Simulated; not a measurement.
**Run report: C21O, single-point calculation**

System: C21O (slab, 22 atoms in the cell).
Method: DFT PBE, scalar-relativistic, plane waves, PAW, no spin polarisation.

The structure derives from a Materials Project entry. It belongs to a series of runs on one base structure; here: CO at a top C site, density for the difference. Figures and captions count atoms from 1; the log counts them from 0 in places.

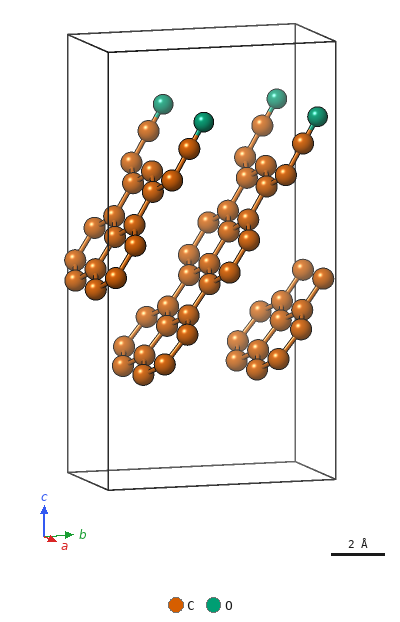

*The structure (ball-and-stick view of the 1 × 2 repeat of the cell, with the vacuum cut short, seen slightly off an axis).*

## Input
```yaml
crystal:
  lattice:
    - [4.91312976, 0.0, 0.0]
    - [0.0, 4.53196724, 0.0]
    - [0.0, 0.0, 27.8545738935]
  atoms:
    - { symbol: C, position: [0.25, 0.39706956, 0.3231067197] }
    - { symbol: C, position: [0.75, 0.39706956, 0.3231067197] }
    - { symbol: C, position: [0.0, 0.49645133, 0.3427664786] }
    - { symbol: C, position: [0.5, 0.49645133, 0.3427664786] }
    - { symbol: C, position: [0.0, 0.69490985, 0.3821361651] }
    - { symbol: C, position: [0.5, 0.69490985, 0.3821361651] }
    - { symbol: C, position: [0.25, 0.79429163, 0.4017959149] }
    - { symbol: C, position: [0.75, 0.79429163, 0.4017959149] }
    - { symbol: C, position: [0.2501771302, 0.9790726021, 0.4433928226] }
    - { symbol: C, position: [0.7498228698, 0.9790726021, 0.4433928226] }
    - { symbol: C, position: [0.0, 0.0671136893, 0.464588656] }
    - { symbol: C, position: [0.5, 0.0669863362, 0.4644705506] }
    - { symbol: C, position: [0.0, 0.2372855057, 0.5077131127] }
    - { symbol: C, position: [0.5, 0.2376704064, 0.5075930394] }
    - { symbol: C, position: [0.2507970556, 0.3199372611, 0.5293368276] }
    - { symbol: C, position: [0.7492029444, 0.3199372611, 0.5293368276] }
    - { symbol: C, position: [0.2572080501, 0.4836441646, 0.5735069783] }
    - { symbol: C, position: [0.7427919499, 0.4836441646, 0.5735069783] }
    - { symbol: C, position: [0.0, 0.5611012407, 0.5948296151] }
    - { symbol: C, position: [0.5, 0.5636744945, 0.5950892794] }
    - { symbol: C, position: [0.0, 0.7119019691, 0.6370936813] }
    - { symbol: O, position: [0.0, 0.8398666593, 0.6728943605] }
basis:
  ecutwfc: 600.0
  fft_grid_basis: typed
kpoints:
  mp_grid: { grid: [5, 6, 1] }
hamiltonian:
  xc: pbe
  pseudopotentials: { kind: paw }
scf:
  occupations: { method: gaussian, width: 0.1 }
output:
  forces: true
  eigenvalues: true
  write_density: true
  volumetric_format: npy
  bader: true
efield:
  axis: 3
  dipole_correction: true
  ramp_width: 0.04
checkpoint:
  read: start.run
  write: ck
  compress: false
  write_wavefunctions: false
  write_every: 100000
```

Machine: 2 threads of Intel Xeon @ 2.90GHz (Ice Lake), 64 GiB of memory available, shared host.

Launch command:
```bash
dft run input.yaml --threads 2 --pin off --max-ram 4423MiB --backend cpu --events-out ev --progress --plain --runs-dir out
```

## Output
```
Engine: dft, x86_64-unknown-linux-gnu
Pseudopotentials: kind: paw
Pseudopotential: C, paw, valence charge 4, recommended cutoff 420 eV (normal), C.paw
Pseudopotential: O, paw, valence charge 6, recommended cutoff 420 eV (normal), O.paw
Functional definition: PBE
  parameter kappa = 0.804
  parameter beta = 0.06672455060314922
  exchange = pbe_x(kappa = kappa, mu = beta*pi^2/3)
  correlation = pbe_c(beta = beta)
Crystal: 22 atoms, lattice volume = 620.214 Å³
Basis set: ecut = 600 eV, 20699 PW (Γ), exchange–correlation on 80×80×450 points (8 copies of the dense FFT grid, shifted against one another)
Bands: 67, of which v1, the nominal top of the filled ones, is band 45 counted from 1 (44 counted from 0)
Symmetry: 2 space group operations
Space group: Pm (ITA 6), of the structure as read, at distance tolerance 8.5e-5 Å
k-points: 12 of 30 (time reversal used)
Non-local potential: C, projectors of the file, l = 0: 2, l = 1: 2, l = 2: 1
Non-local potential: O, projectors of the file, l = 0: 2, l = 1: 2, l = 2: 1
PAW form: soft (Blöchl's): semilocal exchange-correlation on the pseudo side does not see the compensation charge
PAW one-centre angular grid: C, 110 points (default); XC on 64 Gauss nodes
PAW one-centre angular grid: O, 110 points (default); XC on 64 Gauss nodes
Initial density: read from a saved state, or passed on in memory by an earlier SCF of this step, an earlier step, the calling program or the single point that the run made first
Stability of the state it starts from, as read at its close in the unpolarized treatment: not read negative (Ritz values of 1 − χ₀K, real part plus size of imaginary part, from 1.0 to 1.1, by its mixing steps under the symmetry group of the SCF that read it)
Initial wavefunctions: pseudopotential atomic-orbital guess
Functional: x = pbe(κ = 0.804, μ = 0.2195149727645171), c = pbe(β = 0.06672455060314922)
iter 1 solved again at ethr=1.80e-6 eV; its pass at ethr=3.10e-3 eV (dr2=1.62e-3 eV) is discarded
SCF iter   1: F=—  HF=-5825.417643 eV  |F-HF|=—  |Δ(HF+E_count)|=         —  Δρ=3.69e-6  dr2=6.90e-8  ethr=1.80e-6  p=0.090 e·Å  D=2.62e-2 V/Å  ΔV_dip=-0.73 eV  dr2_dipole=2.01e-9  V_vac-E_F(+/−)=5.51/6.24 eV  ⟨swp⟩=7.1  Hψ=7995  notcnv=0  defer=15
efield: sawtooth ramp at fractional position 0.9800 (handed on by an earlier solve), width 0.0400; the density the first Hamiltonian is built on has a dipole p = 0.090 e·Å; the dipole correction subtracts the counter field D = 2.62e-2 V/Å, which shifts the + side's vacuum level by -0.73 eV against the − side's; the planar-averaged density in the ramp window peaks in size at 8.6e-8 e/Å³
eigensolver tolerance schedule: the retry pair's looser diagonalisation over-reported the residual by 23502.72 of it (diagonalisation noise at an unbounded share of the residual, at the tolerance the schedule requests for it); recorded, not acted on — ethr = c·dr2/N_el stays at c = 1.0e-1
preconditioner: auto → LDOS  [metal: Δε(μ)=0.010 eV  Ē_g=13.629 eV  σ=0.100 eV  W_gap=0.05  n_scr=88 (ndim 8)  ℏωp=14.0 eV  f_vac=0.600  D(μ)=17.38/eV (n_scr^D=126)  β→1.0]
SCF iter   2: F=—  HF=-5825.417354 eV  |F-HF|=—  |Δ(HF+E_count)|=   2.90e-4  Δρ=4.03e-6  dr2=5.63e-8  ethr=7.66e-11  p=0.090 e·Å  D=2.62e-2 V/Å  ΔV_dip=-0.73 eV  dr2_dipole=4.38e-9  V_vac-E_F(+/−)=5.51/6.24 eV  ⟨swp⟩=23.5  Hψ=5890  notcnv=0
SCF iter   3: F=-5825.417354 eV  HF=-5825.417354 eV  |F-HF|=4.15e-9  |Δ(HF+E_count)|=   3.68e-9  Δρ=1.91e-6  dr2=1.86e-8  ethr=6.26e-11  p=0.090 e·Å  D=2.62e-2 V/Å  ΔV_dip=-0.73 eV  dr2_dipole=1.13e-11  V_vac-E_F(+/−)=5.51/6.24 eV  ⟨swp⟩=7.2  Hψ=3219  notcnv=0
SCF 1 converged in 3 iterations: F = -5825.417354 eV  dr2 = 1.86e-8
  greatest PAW one-centre occupation: 0.889 electrons in one spin orbital (limit 2), on the O atom at site 21 (counted from 0), in its partial waves of l = 0
SCF converged after 3 iterations
Free energy (F): -5825.417354 eV
Harris-Foulkes:  -5825.417354 eV  (|F-HF|=4.15e-9)
Internal energy: -5825.330465 eV  (E = F + TS)
E sigma→0 (E₀):  -5825.373909 eV
Entropy (-TS):   -0.086889 eV (-3.949 meV/atom)
Fermi energy:    -1.969339 eV
Dipole field:    D = 0.026166 V/Å  (p = 0.089685 e·Å, saw-weighted, corrected)
Work function:   Φ+ = 5.5086 eV   Φ− = 6.2374 eV
Levels:          The Fermi level and band energies are counted from a zero that moves with the ramp; work functions are not
--- Per-component energies (eV) ---
  E_band       = -949.722864
  E_kinetic    = 2061.297551
  E_local      = -65549.680631  (includes V_loc(G=0)·N_el)
  E_nonlocal   = 626.158255
  E_hartree    = 31708.080945
  E_xc         = -1072.046356
  E_vxc        = -1328.668328  (∫ρ·V_xc dr)
  E_paw        = -2242.584900  (= ΣΔE_a)
  E_vpaw       = -176.364221  (= ΣTr[D̂ρ^β])
  E_aug_tail   = 0.000631  (compensation charges beyond the density's cutoff)
  E_efield     = 0.001173  (sawtooth field / dipole correction)
  E_vefield    = 1.393568  (∫n·V_field dr)
  E_ewald      = 28643.442866
  E_smearing   = -0.086889  (= −TS)
  E_closure    = 0.000000  (closes the sum)
  Σ components = -5825.417354   (vs F -5825.417354, Δ=0.00e0)
--- Forces (eV/Å), atoms counted from 1 ---
  atom   1  C      0.00891388     1.18302639     1.50952478
  atom   2  C     -0.00891388     1.18302639     1.50952478
  atom   3  C      0.00000000    -1.86624899    -2.43217454
  atom   4  C      0.00000000    -1.91806010    -2.50034041
  atom   5  C      0.00000000     0.85842341     0.82115954
  atom   6  C      0.00000000     0.87730754     0.83763608
  atom   7  C      0.02607247    -0.16156522     0.12823109
  atom   8  C     -0.02607247    -0.16156522     0.12823109
  atom   9  C      0.00003974     0.00174151     0.00045600
  atom  10  C     -0.00003974     0.00174151     0.00045600
  atom  11  C      0.00000000     0.00060809     0.00091332
  atom  12  C      0.00000000     0.00168894    -0.00262281
  atom  13  C      0.00000000     0.00548851    -0.00409274
  atom  14  C      0.00000000    -0.00280019     0.00487844
  atom  15  C      0.00158559    -0.00152012     0.00048697
  atom  16  C     -0.00158559    -0.00152012     0.00048697
  atom  17  C      0.00773143     0.00661196     0.00575439
  atom  18  C     -0.00773143     0.00661196     0.00575439
  atom  19  C      0.00000000    -0.00363902     0.00355514
  atom  20  C      0.00000000    -0.00942649    -0.01799410
  atom  21  C      0.00000000     0.00770149     0.01749541
  atom  22  O      0.00000000    -0.00761120    -0.01732000
  max |Σ_I F_I| component: 2.10e-5 eV/Å
--- Band table (eV; the first three rows and the last of 12) ---
  k-point 0: bands = ["-26.0559", "-20.9255", "-20.2653", "-19.2947", "-18.0472", "-16.7177", "-16.6066", "-16.5997", "-16.0859", "-16.0336", "-15.3091", "-14.6986", "-14.1967", "-13.5838", "-13.4039", "-12.7203", "-12.4637", "-11.9831", "-10.6741", "-10.0030", "-9.8573", "-9.4933", "-8.9488", "-8.8809", "-8.5135", "-8.4380", "-8.1977", "-7.9885", "-7.8531", "-7.7401", "-7.1366", "-7.1312", "-6.2951", "-5.9826", "-5.7730", "-5.3982", "-4.8011", "-4.7942", "-3.9446", "-3.9429", "-3.8226", "-3.7083", "-2.3330", "-2.3100", "-2.1710", "-1.9290", "-0.9598", "0.2689", "0.2909", "0.3180", "0.5767", "0.8701", "0.9042", "1.6462", "2.4097", "2.8558", "3.5612", "3.6584", "3.9720", "4.1773", "4.9015", "5.1217", "5.7076", "6.0477", "6.2389", "6.3990", "6.4643"]
  k-point 1: bands = ["-26.0552", "-20.9007", "-20.2549", "-19.2999", "-18.0627", "-16.7267", "-16.5901", "-16.5897", "-16.0837", "-16.0275", "-15.3155", "-14.7013", "-14.2057", "-13.5942", "-13.4134", "-12.7297", "-12.4762", "-11.9889", "-10.6720", "-10.0022", "-9.8607", "-9.4937", "-9.0361", "-8.8800", "-8.7378", "-8.5069", "-8.1972", "-8.0076", "-7.8647", "-7.7362", "-7.1297", "-7.0086", "-6.2960", "-5.8205", "-5.7703", "-5.4005", "-4.7966", "-4.6569", "-4.1063", "-4.0734", "-3.8179", "-3.7417", "-2.3305", "-2.3075", "-2.1484", "-1.9118", "-0.9894", "0.2669", "0.3969", "0.4269", "0.6775", "0.9644", "1.0101", "1.6993", "2.6668", "3.1194", "3.5584", "3.9133", "4.0952", "4.4491", "4.9947", "5.4668", "5.8453", "6.0723", "6.2119", "6.4398", "6.5089"]
  k-point 2: bands = ["-26.0537", "-20.8485", "-20.2347", "-19.3123", "-18.0945", "-16.7512", "-16.5611", "-16.5558", "-16.0800", "-16.0159", "-15.3284", "-14.7077", "-14.2242", "-13.6149", "-13.4326", "-12.7484", "-12.5006", "-12.0005", "-10.6680", "-10.0009", "-9.8674", "-9.4944", "-9.2815", "-9.0196", "-8.8782", "-8.5002", "-8.1963", "-8.1481", "-7.8720", "-7.7283", "-7.1267", "-6.9012", "-6.2977", "-5.7654", "-5.5234", "-5.4051", "-4.8015", "-4.3468", "-4.3265", "-4.2825", "-3.8869", "-3.8335", "-2.3204", "-2.3017", "-2.1164", "-1.8795", "-1.0552", "0.2560", "0.5670", "0.6104", "0.9051", "1.1700", "1.2405", "1.8149", "3.3422", "3.5455", "4.0051", "4.4991", "4.6360", "5.1642", "5.4484", "5.5593", "5.8628", "6.1338", "6.3259", "6.4580", "6.5248"]
  k-point 11: bands = ["-26.0521", "-20.1164", "-19.5421", "-19.2418", "-18.7801", "-18.5572", "-17.8530", "-17.3450", "-16.5401", "-15.9075", "-15.1178", "-13.9989", "-12.9814", "-12.4434", "-11.9524", "-11.3565", "-11.0812", "-10.6560", "-10.2343", "-10.1381", "-10.0680", "-9.5454", "-9.3351", "-9.1050", "-9.0956", "-8.7946", "-8.6159", "-8.4669", "-7.9416", "-7.8087", "-7.4924", "-7.4561", "-7.4388", "-7.2106", "-6.9978", "-6.4810", "-6.3241", "-6.1241", "-5.2081", "-4.6233", "-3.7434", "-3.3002", "-2.3675", "-2.0929", "-1.9677", "-1.9328", "-0.7679", "0.1886", "0.3787", "0.9568", "1.6882", "2.7265", "3.2536", "4.4055", "4.6548", "4.8613", "5.1752", "5.4641", "5.7528", "5.9800", "6.0840", "6.2699", "6.4899", "6.5559", "6.6557", "6.6763", "6.7016"]
--- Bader charges: 22 sites ---
  site symbol  charge [e]  shift [e]
     0      C      0.0007     0.0009
     1      C      0.0007     0.0009
     2      C     -0.0375     0.0002
     3      C     -0.0384     0.0000
     4      C      0.0275     0.0023
     5      C      0.0282     0.0017
     6      C      0.0062     0.0010
     7      C      0.0061     0.0010
     8      C      0.0031     0.0008
     9      C      0.0031     0.0008
    10      C      0.0000     0.0009
    11      C      0.0038     0.0005
    12      C     -0.0001     0.0019
    13      C      0.0080     0.0004
    14      C     -0.0025     0.0005
    15      C     -0.0025     0.0005
    16      C      0.0122     0.0032
    17      C      0.0122     0.0032
    18      C      0.1345     0.0032
    19      C     -0.1106     0.0140
    20      C      0.9905     0.0155
    21      O     -1.0454     0.0057
  estimated error of the sums over rays = 3.3e-4 e
```

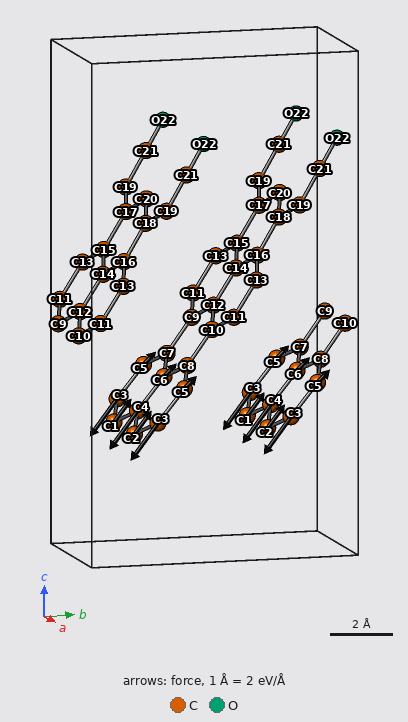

*Forces on the atoms as black arrows (ball-and-stick view of the 1 × 2 repeat of the cell, with the vacuum cut short, seen slightly off an axis; atoms are numbered from 1 in the order of the input); the smallest are left out.*

The largest act on C4 (3.15 eV/Å); C3 (3.07 eV/Å); C1, C2 (1.92 eV/Å); C6 (1.21 eV/Å), among others. The geometry is not a stationary point of this energy.

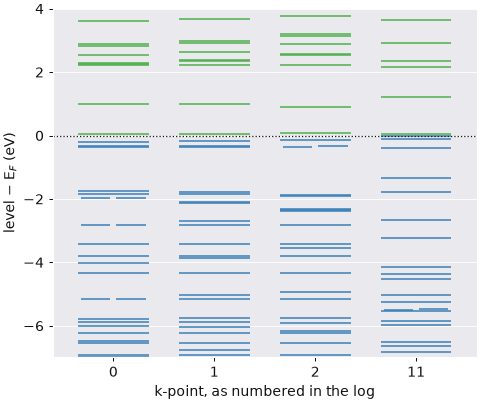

*Kohn–Sham levels near the Fermi level (dotted) at the few k-points that the log prints; levels within 0.02 eV of each other stand side by side.*

The system is metallic on the full mesh.

## Summary

- outcome: converged
- electrons treated: 90
- free energy: −5825.4174 eV
- work function, top face: 5.51 eV
- work function, bottom face: 6.24 eV
- Fermi energy: −1.969 eV
- gap on the k-point mesh: none (metallic)
- work function (upper face): 5.51 eV
- largest force (length of the vector): 3.151 eV/Å
- wall time: 3.4 min (CPU time 6.8 min)
- peak memory: 1.5 GiB
